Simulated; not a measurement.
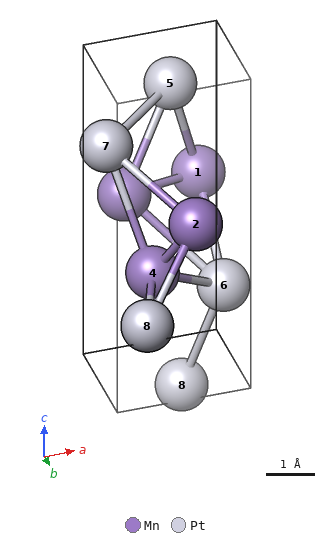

Figure 1. The structure (ball-and-stick view of the cell of the calculation, seen at an oblique angle; atoms are numbered from 1 in the order of the input).

Run report: MnPt, single-point calculation

The run: single-point calculation of MnPt (P1, 8 atoms in the cell). Method and program: DFT PBE, scalar-relativistic, plane waves, PAW, no spin polarisation.

The structure was made by a generator, so it may or may not be a known phase. Figures and captions count atoms from 1; the log counts them from 0 in places.

The input:
```yaml
crystal:
  lattice:
    - [2.8775701165, 0.0, 0.0]
    - [0.2879300705, 6.3943847504, 0.0]
    - [1.1445426083, -0.0382857416, 6.5850971571]
  atoms:
    - { symbol: Mn, position: [0.6389645326, 0.8761254682, 0.7045718057] }
    - { symbol: Mn, position: [0.8152449373, 0.1130565572, 0.376753887] }
    - { symbol: Mn, position: [0.1467007002, 0.6276034235, 0.6243688653] }
    - { symbol: Mn, position: [0.4266431848, 0.3655389758, 0.2988215137] }
    - { symbol: Pt, position: [0.5138434422, 0.5440120144, 0.9388677822] }
    - { symbol: Pt, position: [0.8667896126, 0.7247998358, 0.2921294472] }
    - { symbol: Pt, position: [0.1180820372, 0.2169426601, 0.7050747343] }
    - { symbol: Pt, position: [0.4737315531, 0.0319211049, 0.0594119646] }
basis:
  ecutwfc: 420
kpoints:
  mp_grid: { grid: [6, 4, 4] }
hamiltonian:
  xc: pbe
scf:
  occupations: { method: gaussian, width: 0.1 }
  lower_state_search: "off"
output:
  forces: true
  stress: true
  eigenvalues: true
```

Hardware: 1 thread of AMD EPYC (Zen 5), 192 GiB of memory available, shared host.

Command:
```bash
dft run input.yaml --threads 1 --pin off --max-ram 2560MiB --backend cpu --events-out ev --progress --plain --runs-dir out
```

The program's output:
```
Engine: dft, x86_64-unknown-linux-gnu
Pseudopotentials: kind: paw
Pseudopotential: Mn, paw, valence charge 15, recommended cutoff 420 eV (normal), Mn.paw
Pseudopotential: Pt, paw, valence charge 18, recommended cutoff 420 eV (normal), Pt.paw
Functional definition: PBE
  parameter kappa = 0.804
  parameter beta = 0.06672455060314922
  exchange = pbe_x(kappa = kappa, mu = beta*pi^2/3)
  correlation = pbe_c(beta = beta)
Crystal: 8 atoms, lattice volume = 121.168 Å³
Basis set: ecut = 420 eV, 2363 PW (Γ), exchange–correlation on 40×90×90 points (8 copies of the dense FFT grid, shifted against one another)
Bands: 80, of which v1, the nominal top of the filled ones, is band 66 counted from 1 (65 counted from 0)
Symmetry: 1 space group operations
Space group: P1 (ITA 1), of the structure as read, at distance tolerance 4.9e-5 Å
k-points: 52 of 96 (time reversal used)
Non-local potential: Mn, projectors of the file, l = 0: 3, l = 1: 2, l = 2: 3, l = 3: 1
Non-local potential: Pt, projectors of the file, l = 0: 3, l = 1: 2, l = 2: 2, l = 3: 1
PAW form: soft (Blöchl's): semilocal exchange-correlation on the pseudo side does not see the compensation charge
PAW one-centre angular grid: Mn, 590 points (default); XC on 64 Gauss nodes
PAW one-centre angular grid: Pt, 590 points (default); XC on 64 Gauss nodes
Initial density: superposition of atomic densities (neutral atoms: chi_scale 0, normalization atom), corrected by the library's trained network
Initial wavefunctions: pseudopotential atomic-orbital guess
Functional: x = pbe(κ = 0.804, μ = 0.2195149727645171), c = pbe(β = 0.06672455060314922)
SCF iter   1: F=—  HF=-65685.678215 eV  |F-HF|=—  |Δ(HF+E_count)|=         —  Δρ=2.06e-2  dr2=5.55e-1  ethr=1.77e-3  ⟨swp⟩=4.8  Hψ=12971  notcnv=0
preconditioner: auto → Kerker (q_TF=auto, 2.768 Å⁻¹)  [metal: Δε(μ)=0.002 eV  Ē_g=4.591 eV  σ=0.100 eV  W_gap=0.01  n_scr=42 (ndim 8)  ℏωp=27.8 eV  f_vac=0.000  D(μ)=11.76/eV (n_scr^D=146)]
SCF iter   2: F=—  HF=-65685.663097 eV  |F-HF|=—  |Δ(HF+E_count)|=   1.51e-2  Δρ=1.06e-2  dr2=1.67e-1  ethr=4.21e-4  ⟨swp⟩=1.0  Hψ=4785  notcnv=0
SCF iter   3: F=—  HF=-65685.658768 eV  |F-HF|=—  |Δ(HF+E_count)|=   4.33e-3  Δρ=1.92e-3  dr2=5.89e-3  ethr=1.26e-4  ⟨swp⟩=1.0  Hψ=4003  notcnv=0
SCF iter   4: F=—  HF=-65685.658507 eV  |F-HF|=—  |Δ(HF+E_count)|=   2.61e-4  Δρ=5.14e-4  dr2=3.70e-4  ethr=4.46e-6  ⟨swp⟩=1.1  Hψ=4019  notcnv=0
SCF iter   5: F=—  HF=-65685.658481 eV  |F-HF|=—  |Δ(HF+E_count)|=   2.57e-5  Δρ=2.78e-4  dr2=1.19e-4  ethr=2.80e-7  ⟨swp⟩=2.4  Hψ=7018  notcnv=0
SCF iter   6: F=—  HF=-65685.658466 eV  |F-HF|=—  |Δ(HF+E_count)|=   1.50e-5  Δρ=8.71e-5  dr2=1.41e-5  ethr=8.99e-8  ⟨swp⟩=1.0  Hψ=4003  notcnv=0
SCF iter   7: F=—  HF=-65685.658469 eV  |F-HF|=—  |Δ(HF+E_count)|=   2.27e-6  Δρ=4.84e-5  dr2=3.63e-6  ethr=1.07e-8  ⟨swp⟩=1.4  Hψ=4595  notcnv=0
SCF iter   8: F=—  HF=-65685.658468 eV  |F-HF|=—  |Δ(HF+E_count)|=   2.08e-7  Δρ=2.19e-5  dr2=5.61e-7  ethr=2.75e-9  ⟨swp⟩=1.0  Hψ=4008  notcnv=0
SCF iter   9: F=-65685.658468 eV  HF=-65685.658468 eV  |F-HF|=4.18e-8  |Δ(HF+E_count)|=   5.00e-8  Δρ=7.52e-6  dr2=6.54e-8  ethr=7.58e-11  ⟨swp⟩=7.9  Hψ=15809  notcnv=0
SCF 1 converged in 9 iterations: F = -65685.658468 eV  dr2 = 6.54e-8
  greatest PAW one-centre occupation: 1.000 electrons in one spin orbital (limit 2), on the Pt atom at site 5 (counted from 0), in its partial waves of l = 0
```

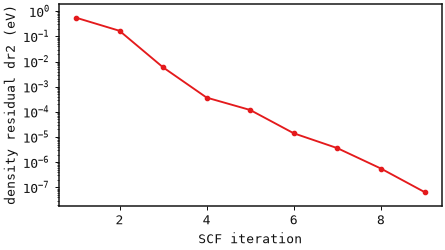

Figure 2. Convergence of the self-consistent field: density residual dr2 against the SCF iteration. The residual falls at every step.

```
SCF converged after 9 iterations
Free energy (F): -65685.658468 eV
Harris-Foulkes:  -65685.658468 eV  (|F-HF|=4.18e-8)
Internal energy: -65685.598367 eV  (E = F + TS)
E sigma→0 (E₀):  -65685.628418 eV
Entropy (-TS):   -0.060101 eV (-7.513 meV/atom)
Fermi energy:    18.329468 eV
--- Per-component energies (eV) ---
  E_band       = -1625.553490
  E_kinetic    = 3767.420067
  E_local      = -14374.653005  (includes V_loc(G=0)·N_el)
  E_nonlocal   = 1753.494961
  E_hartree    = 5679.228047
  E_xc         = -1500.955293
  E_vxc        = -1792.162586  (∫ρ·V_xc dr)
  E_paw        = -43007.665006  (= ΣΔE_a)
  E_vpaw       = -2338.104088  (= ΣTr[D̂ρ^β])
  E_aug_tail   = 0.000740  (compensation charges beyond the density's cutoff)
  E_ewald      = -18002.468879
  E_smearing   = -0.060101  (= −TS)
  E_closure    = -0.000000  (closes the sum)
  Σ components = -65685.658468   (vs F -65685.658468, Δ=0.00e0)
--- Forces (eV/Å), atoms counted from 1 ---
  atom   1  Mn     0.12642132    -0.94388039    -0.63272880
  atom   2  Mn     0.29436331     0.95623547     0.38525307
  atom   3  Mn     0.14913919     0.58883831    -0.26031953
  atom   4  Mn    -0.18710910    -0.27765613     0.49106780
  atom   5  Pt     0.24937781    -0.29289748     0.47740623
  atom   6  Pt    -0.39342365    -0.68054815    -0.12020420
  atom   7  Pt     0.11493565     0.45894482     0.00274422
  atom   8  Pt    -0.35375903     0.19117712    -0.34327090
  max |Σ_I F_I| component: 2.14e-4 eV/Å
--- Stress (GPa, compression-positive) ---
      -16.645496      -1.063574       3.455331
       -1.063564     -10.164228      -0.370969
        3.455333      -0.370968     -12.511165
  P = ⅓ Tr σ = -13.1070 GPa (-131.070 kbar)
--- Band table (eV; the first three rows and the last of 52) ---
  k-point 0: bands = ["-80.1922", "-80.1700", "-80.0257", "-79.9446", "-61.2312", "-61.2068", "-61.0061", "-60.9845", "-34.4764", "-34.4286", "-34.4098", "-34.3774", "-34.3344", "-34.2991", "-34.2875", "-34.2866", "-34.1240", "-34.0781", "-34.0566", "-34.0065", "-30.5043", "-30.3336", "-29.9531", "-29.9118", "-29.8830", "-29.8488", "-29.7463", "-29.7111", "-29.6759", "-29.6617", "-29.5527", "-29.4620", "9.7438", "12.1474", "12.3075", "12.7004", "13.2066", "13.3178", "13.4407", "13.6459", "14.1660", "14.3247", "14.4018", "14.4438", "14.5825", "14.7732", "15.1298", "15.1717", "15.2745", "15.5870", "15.7838", "15.8868", "15.9856", "16.0972", "16.3421", "16.4599", "16.6525", "16.7441", "16.7824", "16.9423", "17.0493", "17.2116", "17.3075", "17.3673", "17.7178", "17.9410", "18.0694", "18.1607", "18.4458", "18.5768", "18.7371", "18.9236", "19.0012", "19.0600", "19.4186", "19.8359", "19.9216", "20.0415", "21.3625", "22.6161"]
  k-point 1: bands = ["-80.1922", "-80.1700", "-80.0257", "-79.9446", "-61.2312", "-61.2068", "-61.0061", "-60.9845", "-34.4764", "-34.4282", "-34.4115", "-34.3784", "-34.3333", "-34.2982", "-34.2874", "-34.2866", "-34.1240", "-34.0781", "-34.0566", "-34.0065", "-30.5044", "-30.3336", "-29.9531", "-29.9096", "-29.8845", "-29.8486", "-29.7468", "-29.7113", "-29.6763", "-29.6616", "-29.5528", "-29.4620", "10.0031", "11.7201", "12.2484", "12.6210", "12.9995", "13.3195", "13.4816", "13.6610", "14.0181", "14.2628", "14.4281", "14.6348", "14.7547", "15.0370", "15.1230", "15.2034", "15.3791", "15.6379", "15.8348", "15.8714", "16.0529", "16.1777", "16.3020", "16.4036", "16.5151", "16.5985", "16.6394", "16.7845", "17.0440", "17.2516", "17.3337", "17.4492", "17.7667", "17.9495", "18.1196", "18.2885", "18.4753", "18.6953", "18.7843", "18.8715", "19.0549", "19.2485", "19.3774", "19.7927", "19.9146", "20.0480", "20.4323", "23.2489"]
  k-point 2: bands = ["-80.1922", "-80.1700", "-80.0257", "-79.9446", "-61.2312", "-61.2068", "-61.0061", "-60.9845", "-34.4764", "-34.4279", "-34.4131", "-34.3793", "-34.3322", "-34.2974", "-34.2872", "-34.2865", "-34.1240", "-34.0780", "-34.0566", "-34.0065", "-30.5045", "-30.3336", "-29.9531", "-29.9071", "-29.8862", "-29.8485", "-29.7472", "-29.7115", "-29.6766", "-29.6614", "-29.5528", "-29.4621", "10.6264", "10.8593", "12.3890", "12.4648", "12.8078", "13.3421", "13.5788", "13.6607", "13.8162", "14.3354", "14.4685", "14.6124", "14.9398", "15.0641", "15.3487", "15.6065", "15.6372", "15.6795", "15.8135", "15.8606", "15.9475", "15.9782", "16.1361", "16.1656", "16.3672", "16.5275", "16.6350", "16.7027", "16.9806", "17.2521", "17.4465", "17.5432", "17.8311", "18.0496", "18.1641", "18.2905", "18.3777", "18.6998", "18.8661", "18.9916", "19.1862", "19.2168", "19.5368", "19.5918", "19.8310", "19.9949", "20.4866", "23.4875"]
  k-point 51: bands = ["-80.1858", "-80.1636", "-80.0195", "-79.9383", "-61.1931", "-61.1407", "-61.0565", "-61.0072", "-34.4701", "-34.4595", "-34.4494", "-34.4072", "-34.3914", "-34.3548", "-34.3301", "-34.2872", "-34.2683", "-34.2117", "-34.0700", "-33.9982", "-30.5370", "-30.3867", "-30.1017", "-30.0334", "-29.8857", "-29.8566", "-29.7338", "-29.6930", "-29.6684", "-29.6500", "-29.5276", "-29.4624", "12.7506", "12.8104", "12.9173", "12.9781", "13.4869", "13.5627", "13.7741", "13.8866", "14.0870", "14.1539", "14.3018", "14.3648", "14.6832", "14.7823", "15.0645", "15.1526", "15.5983", "15.8279", "15.8979", "16.0195", "16.4699", "16.5659", "16.7096", "16.9978", "17.0580", "17.0773", "17.2212", "17.3461", "17.8181", "17.9617", "18.2623", "18.3611", "18.4557", "18.6007", "18.7410", "18.8142", "18.8587", "18.9617", "19.1769", "19.2432", "19.6074", "19.8436", "20.3163", "20.4566", "20.7818", "20.9816", "21.8699", "22.2557"]
```

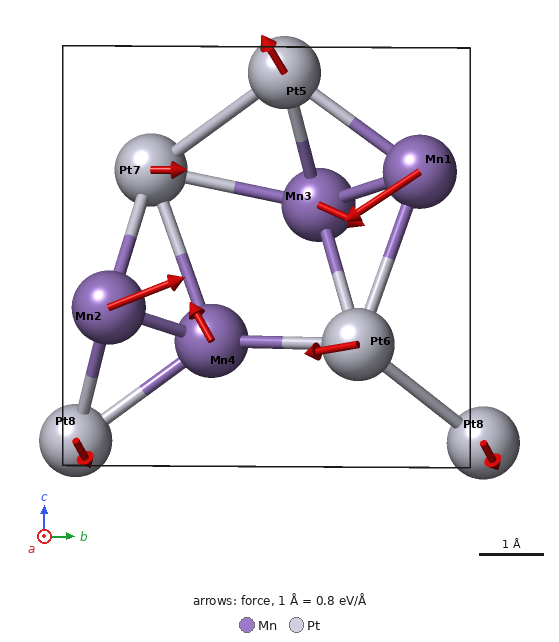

Figure 3. Forces on the atoms as red arrows (ball-and-stick view of the cell of the calculation, along the a axis; atoms are numbered from 1 in the order of the input). The largest act on Mn1 (1.14 eV/Å); Mn2 (1.07 eV/Å); Pt6 (0.80 eV/Å); Mn3 (0.66 eV/Å), among others. The geometry is not a stationary point of this energy.

Summary:

| quantity | value |
| --- | --- |
| outcome | converged |
| space group (tolerance 0.01 Å) | P1 (1) |
| electrons treated | 132 |
| free energy | −65685.6585 eV |
| Fermi energy | 18.329 eV |
| gap on the k-point mesh | none (metallic) |
| pressure | −13.11 GPa |
| largest force (length of the vector) | 1.143 eV/Å |
| wall time | 16 s |
| peak memory | 0.64 GiB |

The run has no spin polarisation, so a magnetic state may lie lower. Spin–orbit coupling is left out, which matters for Pt. The cell is under a tension of 13.1 GPa at this level, so it is not at its equilibrium volume.
